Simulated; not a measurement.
# Single-point calculation, with input and output: MnHg

- system: MnHg (2 atoms in the cell)
- method: DFT PBE, spin-orbit coupling, plane waves, PAW

The structure derives from an entry of the Crystallography Open Database. It belongs to a series of runs on one base structure; here: spin-orbit coupling, moments along z. Figures and captions count atoms from 1; the log counts them from 0 in places.

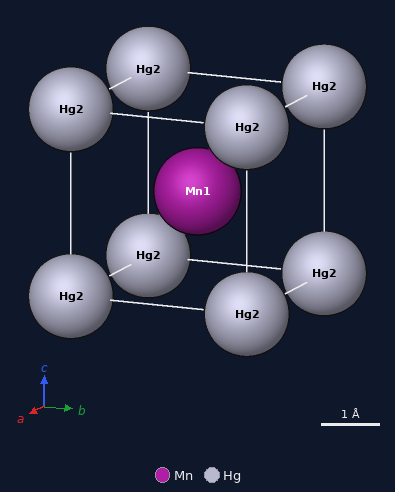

**Figure 1.** The input geometry (spheres-only view of the cell of the calculation, seen slightly off an axis; atoms are numbered from 1 in the order of the input).

Input file
```yaml
crystal:
  lattice:
    - [3.3150005801, 0.0, 0.0]
    - [0.0, 3.3150005801, 0.0]
    - [0.0, 0.0, 3.3150005801]
  atoms:
    - { symbol: Mn, position: [0.5, 0.5, 0.5], spin: 4.29, spin_axis: [0.0, 0.0, 1.0] }
    - { symbol: Hg, position: [0.0, 0.0, 0.0] }
basis:
  ecutwfc: 420
  ecutrho_ratio: 4
kpoints:
  mp_grid: { grid: [10, 10, 10] }
hamiltonian:
  xc: pbe
scf:
  occupations: { method: gaussian, width: 0.05 }
  lower_state_search: "off"
output:
  forces: true
  stress: true
  eigenvalues: true
  populations: true
magnetization:
  noncollinear: true
  spin_orbit: true
checkpoint:
  read: start.run
  write: ck
  compress: false
  write_wavefunctions: false
  write_every: 100000
```

Launched with:
```bash
dft run input.yaml --threads 8 --pin off --max-ram 15360MiB --backend cpu --events-out ev --progress --plain --runs-dir out
```

What the program printed
```
Warning: output.stress: scf.convergence.dr2_threshold = 1e-7 eV (the SCF's general default) is looser than the 2e-10 eV advised for a printed stress (1e-10 eV for each atom of the cell: 2). What an SCF threshold leaves in a stress goes as its square root, and in the free energy as the threshold itself, and one threshold admits the most on a small cell: of the crystals measured, under no hybrid functional and no lock of the moments, on runs that ended without the residual-converged pass, on stresses that held no estimate of that error, the worst erred by over 100 MPa in a component at 1e-7 eV an atom and by under 5 at 1e-10. Set scf.convergence.dr2_threshold to 2e-10 eV or tighter. The threshold is an SCF's pass mark: one that does not reach it within its budget of iterations ends unconverged, or closes short of it on a stop that the run arms, and scf.convergence.dr2_threshold's page says what that costs each kind of run
Warning: checkpoint.read: spin treatment differs: saved collinear, current noncollinear; the saved charge density seeds this run and the saved magnetisation is carried along the axis that this deck's starting moments share; the saved density holds an absolute magnetisation of 4.2e0 μB; saved orbitals and DFT+U occupations are not carried; the saved PAW projector densities are carried along that axis
Engine: dft, aarch64-unknown-linux-gnu
Pseudopotentials: kind: paw_fr
Pseudopotential: Mn, paw_fr, valence charge 15, recommended cutoff 420 eV (normal), Mn.paw#standard-fr
Pseudopotential: Hg, paw_fr, valence charge 20, recommended cutoff 420 eV (normal), Hg.paw#standard-fr
Functional definition: PBE
  parameter kappa = 0.804
  parameter beta = 0.06672455060314922
  exchange = pbe_x(kappa = kappa, mu = beta*pi^2/3)
  correlation = pbe_c(beta = beta)
Crystal: 2 atoms, lattice volume = 36.429 Å³
Basis set: ecut = 420 eV, 739 PW (Γ), exchange–correlation on 48×48×48 points (8 copies of the dense FFT grid, shifted against one another)
Bands: 44, of which v1, the nominal top of the filled ones, is band 35 counted from 1 (34 counted from 0)
Symmetry: 8 space group operations + 8 with time reversal
Magnetic group: BNS 123.345 (UNI 1005), of the structure as read, at distance tolerance 3.3e-5 Å
k-points: 126 of 1000 (time reversal used)
Projection manifold: j_resolved (fully-relativistic pseudo-atomic orbitals)
Non-local potential: Mn, projectors of the file, l = 0: 3, l = 1: 4, l = 2: 6, l = 3: 2
Non-local potential: Hg, projectors of the file, l = 0: 3, l = 1: 4, l = 2: 4, l = 3: 2
PAW form: soft (Blöchl's): semilocal exchange-correlation on the pseudo side does not see the compensation charge
PAW one-centre angular grid: Mn, 590 points (default); XC on 64 Gauss nodes
PAW one-centre angular grid: Hg, 590 points (default); XC on 64 Gauss nodes
Initial density: read from a saved state, or passed on in memory by an earlier SCF of this step, an earlier step, the calling program or the single point that the run made first
Starting moments: Σ|m| = 4.29 μB on 1 of 2 sites; this step starts from the density that it was given
Initial wavefunctions: pseudopotential atomic-orbital guess
Functional: x = pbe(κ = 0.804, μ = 0.2195149727645171), c = pbe(β = 0.06672455060314922)
iter 1 solved again at ethr=3.59e-6 eV; its pass at ethr=3.10e-3 eV (dr2=1.26e-3 eV) is discarded
SCF iter   1: F=—  HF=-17752.482977 eV  |F-HF|=—  |Δ(HF+E_count)|=         —  Δρ=4.68e-3  dr2=1.93e-3  dr2_m=3.14e-5  ethr=3.59e-6  |M|=3.93e0 ∫|m|=4.18e0 μB  |m|>n=0.0e0 m-floor=0.0e0 τ_xc=0.0e0 mc-row=0.0e0  β_m=0.30  ⟨swp⟩=2.1  Hψ=37771  notcnv=0
eigensolver tolerance schedule calibrated: the retry pair's looser diagonalisation under-reported the residual by θ = 0.35 (0.12/decade); ethr = c·dr2/N_el runs at the constant in force after the calibration composes with the one it found (an armed cap, an earlier calibration), c = 7.0e-2
preconditioner: auto → Kerker (q_TF=auto, 2.710 Å⁻¹)  [metal: Δε(μ)=0.006 eV  Ē_g=8.418 eV  σ=0.050 eV  W_gap=0.06  n_scr=18 (ndim 8)  ℏωp=26.8 eV  f_vac=0.000  D(μ)=2.57/eV (n_scr^D=26)]
spin=Noncollinear: Kerker preconditioning applied to the charge; magnetization (m_x, m_y, m_z) channels mix plain (no charge-response kernel on spin).
SCF iter   2: F=—  HF=-17752.472578 eV  |F-HF|=—  |Δ(HF+E_count)|=   1.04e-2  Δρ=4.71e-3  dr2=3.52e-3  dr2_m=2.83e-5  ethr=3.59e-6  |M|=3.92e0 ∫|m|=4.17e0 μB  |m|>n=0.0e0 m-floor=0.0e0 τ_xc=2.6e-4 mc-row=0.0e0  β_m=0.64  ⟨swp⟩=2.0  Hψ=11043  notcnv=0
SCF iter   3: F=—  HF=-17752.465237 eV  |F-HF|=—  |Δ(HF+E_count)|=   7.34e-3  Δρ=3.78e-3  dr2=4.04e-3  dr2_m=2.62e-5  ethr=3.59e-6  |M|=3.93e0 ∫|m|=4.18e0 μB  |m|>n=0.0e0 m-floor=0.0e0 τ_xc=9.0e-4 mc-row=0.0e0  β_m=0.59  ⟨swp⟩=2.0  Hψ=11071  notcnv=0
SCF iter   4: F=—  HF=-17752.464301 eV  |F-HF|=—  |Δ(HF+E_count)|=   9.36e-4  Δρ=9.50e-4  dr2=2.58e-4  dr2_m=1.42e-5  ethr=3.59e-6  |M|=3.92e0 ∫|m|=4.17e0 μB  |m|>n=0.0e0 m-floor=0.0e0 τ_xc=1.0e-3 mc-row=0.0e0  β_m=0.57  ⟨swp⟩=2.0  Hψ=9905  notcnv=0
SCF iter   5: F=—  HF=-17752.464272 eV  |F-HF|=—  |Δ(HF+E_count)|=   2.96e-5  Δρ=3.06e-4  dr2=6.44e-6  dr2_m=7.87e-6  ethr=5.15e-7  |M|=3.92e0 ∫|m|=4.18e0 μB  |m|>n=0.0e0 m-floor=0.0e0 τ_xc=1.1e-3 mc-row=0.0e0  β_m=0.78  ⟨swp⟩=2.2  Hψ=8977  notcnv=0
SCF iter   6: F=—  HF=-17752.464286 eV  |F-HF|=—  |Δ(HF+E_count)|=   1.42e-5  Δρ=8.87e-5  dr2=1.15e-6  dr2_m=6.62e-7  ethr=1.29e-8  |M|=3.93e0 ∫|m|=4.18e0 μB  |m|>n=0.0e0 m-floor=0.0e0 τ_xc=1.1e-3 mc-row=0.0e0  β_m=0.89  ⟨swp⟩=2.0  Hψ=9994  notcnv=0
SCF iter   7: F=—  HF=-17752.464286 eV  |F-HF|=—  |Δ(HF+E_count)|=   4.02e-7  Δρ=1.99e-5  dr2=1.18e-7  dr2_m=1.51e-8  ethr=2.30e-9  |M|=3.93e0 ∫|m|=4.18e0 μB  |m|>n=0.0e0 m-floor=0.0e0 τ_xc=1.2e-3 mc-row=0.0e0  β_m=0.95  ⟨swp⟩=2.0  Hψ=9966  notcnv=0
SCF iter   8: F=-17752.464286 eV  HF=-17752.464286 eV  |F-HF|=2.20e-8  |Δ(HF+E_count)|=   1.58e-8  Δρ=8.51e-6  dr2=3.04e-8  dr2_m=4.54e-10  ethr=2.00e-10  |M|=3.93e0 ∫|m|=4.18e0 μB  |m|>n=0.0e0 m-floor=0.0e0 τ_xc=1.2e-3 mc-row=0.0e0  ⟨swp⟩=4.9  Hψ=20556  notcnv=0
SCF 1 converged in 8 iterations: F = -17752.464286 eV  dr2 = 3.04e-8
  greatest PAW one-centre occupation: 1.000 electrons in one spin orbital (limit 2), on the Mn atom at site 0 (counted from 0), in its partial waves of l = 1
SCF converged after 8 iterations
Magnetization: |M| = 3.9270 μB,  M = (-0.0000, +0.0000, +3.9270) μB
Absolute magnetization: 4.1814 μB (∫|m|, with the PAW one-centre terms)
  site 0: m = (-0.0000, -0.0000, +3.8945) μB, |m| = 3.8945 μB  (R = 1.18 Å)
  site 1: m = (-0.0000, +0.0000, -0.0255) μB, |m| = 0.0255 μB  (R = 1.18 Å)
Free energy (F): -17752.464286 eV
Harris-Foulkes:  -17752.464286 eV  (|F-HF|=2.20e-8)
Internal energy: -17752.461107 eV  (E = F + TS)
E sigma→0 (E₀):  -17752.462697 eV
Entropy (-TS):   -0.003179 eV (-1.589 meV/atom)
Fermi energy:    16.263785 eV
--- Per-component energies (eV) ---
  E_band       = -602.848896
  E_kinetic    = 904.662561
  E_local      = -4241.134196  (includes V_loc(G=0)·N_el)
  E_nonlocal   = 305.075506
  E_hartree    = 1787.224321
  E_xc         = -333.287330
  E_vxc        = -406.781244  (∫ρ·V_xc dr)
  E_paw        = -11278.532435  (= ΣΔE_a)
  E_vpaw       = -739.126048  (= ΣTr[D̂ρ^β])
  E_aug_tail   = 0.000928  (compensation charges beyond the density's cutoff)
  E_ewald      = -4896.470461
  E_smearing   = -0.003179  (= −TS)
  E_closure    = -0.000000  (closes the sum)
  Σ components = -17752.464286   (vs F -17752.464286, Δ=0.00e0)
--- Forces (eV/Å), atoms counted from 1 ---
  atom   1  Mn     0.00000000     0.00000000     0.00000000
  atom   2  Hg     0.00000000     0.00000000     0.00000000
  max |Σ_I F_I| component: 2.69e-17 eV/Å
--- Stress (GPa, compression-positive) ---
       -0.295467       0.000000       0.000000
        0.000000      -0.295467       0.000000
        0.000000       0.000000      -0.226141
  P = ⅓ Tr σ = -0.2724 GPa (-2.724 kbar)
--- Band table (eV; the first three rows and the last of 126) ---
  k-point 0: bands = ["-99.0231", "-98.9924", "-65.1752", "-61.0757", "-61.0647", "-61.0294", "-42.7937", "-42.7823", "-42.7707", "-42.7593", "-34.4326", "-34.0261", "-33.5102", "-30.1844", "-29.7840", "-29.4445", "6.6170", "6.8379", "7.4847", "7.4872", "7.4905", "7.4933", "9.3039", "9.3157", "9.3346", "9.3440", "9.9203", "9.9456", "13.3054", "13.3059", "14.1260", "14.1676", "14.2138", "16.5931", "16.5959", "17.6814", "17.7196", "17.7530", "20.1804", "20.2718", "21.4384", "21.5906", "21.7196", "21.8381"]
  k-point 1: bands = ["-99.0231", "-98.9924", "-65.1751", "-61.0761", "-61.0648", "-61.0291", "-42.7936", "-42.7834", "-42.7718", "-42.7592", "-34.4325", "-34.0276", "-33.5101", "-30.1843", "-29.7860", "-29.4444", "6.7713", "6.9886", "7.4998", "7.5044", "7.5310", "7.5334", "9.3153", "9.3174", "9.3311", "9.3476", "9.9048", "9.9240", "13.2711", "13.3236", "14.0385", "14.1305", "14.1465", "16.5478", "16.5575", "17.4988", "17.6077", "17.7002", "19.6481", "20.0087", "21.2220", "21.4175", "21.7391", "22.2028"]
  k-point 2: bands = ["-99.0230", "-98.9923", "-65.1749", "-61.0771", "-61.0651", "-61.0281", "-42.7932", "-42.7863", "-42.7748", "-42.7588", "-34.4323", "-34.0317", "-33.5099", "-30.1842", "-29.7910", "-29.4441", "7.1679", "7.3233", "7.5328", "7.5385", "7.6939", "7.7440", "9.3411", "9.3457", "9.3496", "9.3530", "9.8710", "9.8768", "13.1776", "13.3451", "13.8319", "13.9315", "14.0910", "16.1701", "16.4627", "17.1034", "17.2959", "17.6493", "17.8253", "18.8719", "21.7206", "22.2279", "22.5790", "23.1610"]
  k-point 125: bands = ["-99.0224", "-98.9918", "-65.1725", "-61.0794", "-61.0685", "-61.0261", "-42.8090", "-42.7977", "-42.7862", "-42.7750", "-34.4456", "-34.0397", "-33.5247", "-30.2005", "-29.8009", "-29.4619", "7.5240", "7.5344", "7.5421", "7.5529", "8.8144", "8.8289", "10.1233", "10.1293", "10.1440", "10.1497", "12.3777", "12.4676", "12.5822", "14.2067", "14.2070", "14.3996", "14.6235", "14.8523", "16.6141", "16.7445", "18.1731", "18.1763", "19.7693", "20.1379", "20.6060", "20.7261", "21.0121", "21.0766"]
--- Löwdin populations: 2 sites ---
  site symbol       q [e]
     0     Mn     14.8183
     1     Hg     19.3456
  spilling = 0.023890 (of n_electrons = 35.000000)
```

File populations.tsv
```
# site	symbol	l	j	q
# orbitals = lowdin
# n_electrons = 35.000000
# spilling = 0.023890
0	Mn	0_3S	0.5	1.999850
0	Mn	0_4S	0.5	1.087970
0	Mn	1_3P	0.5	1.999794
0	Mn	1_3P	1.5	3.999531
0	Mn	2_3D	1.5	2.339993
0	Mn	2_3D	2.5	3.391134
1	Hg	0_5S	0.5	1.991620
1	Hg	0_6S	0.5	1.461710
1	Hg	1_5P	0.5	1.999253
1	Hg	1_5P	1.5	3.997738
1	Hg	2_5D	1.5	3.971358
1	Hg	2_5D	2.5	5.923915
```

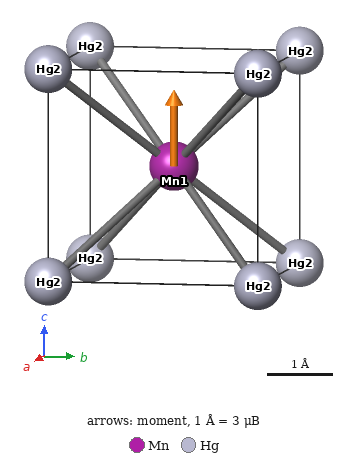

**Figure 2.** Magnetic moments of the sites as orange arrows (ball-and-stick view of the cell of the calculation, seen slightly off an axis; atoms are numbered from 1 in the order of the input); small moments hardly show. Site moments: Mn1 (3.59 μB). They are counted near the atoms and needn't add up to the moment of the cell.

Key numbers

- outcome: converged
- space group (tolerance 0.01 Å): Pm-3m (221)
- electrons treated: 35
- free energy: −17752.4643 eV
- Fermi energy: 16.264 eV
- gap on the k-point mesh: none (metallic)
- net moment of the cell: 3.93 μB
- integrated absolute moment: 4.18 μB
- pressure: −0.27 GPa
- largest force (length of the vector): under 0.001 eV/Å
- hardware: 8 threads of Arm Neoverse V2, 24 GiB of memory available, shared host
- wall time: 7.7 s (CPU time 55 s)
- peak memory: 0.83 GiB

Warnings of the run: the SCF threshold is looser than advised for the printed stress.
